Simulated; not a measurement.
# Heat capacity of CsH from its phonons

CsH (space group Pm3̄m, No. 221); a = 3.639 Å. The phonons behind the curve were computed with LDA from force constants that density-functional perturbation theory gave on 4 × 4 × 4 wavevectors (a plane-wave cutoff of 420 eV and 8 × 8 × 8 k-points), at the computed lattice constants.

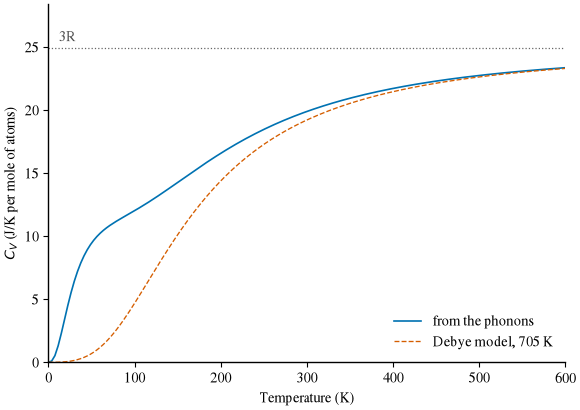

At 300 K the heat capacity is 19.9 J/K per mole of atoms, 80 % of the classical 3R = 24.9. It passes half of the classical value at 111 K. The highest phonon frequency is 722 cm⁻¹, which corresponds to 1039 K: far below that temperature the stiffest modes are hardly excited. The dashed line is a Debye model with 705 K, taken from the second moment of the spectrum. It departs most near 60 K, where it is 9.0 J/K lower than the sum over the computed modes. The calculation is harmonic and at constant volume, so a measured heat capacity at constant pressure lies somewhat higher at high temperature.

The run says nothing on whether this crystal structure is the stable one.

Cost of the run (DFPT phonons, LDA, CsH, 2 atoms, k-mesh 8×8×8, cutoff 420 eV, q-mesh 4×4×4): 93 s of wall time on 2 threads of Arm Neoverse V2, shared host.
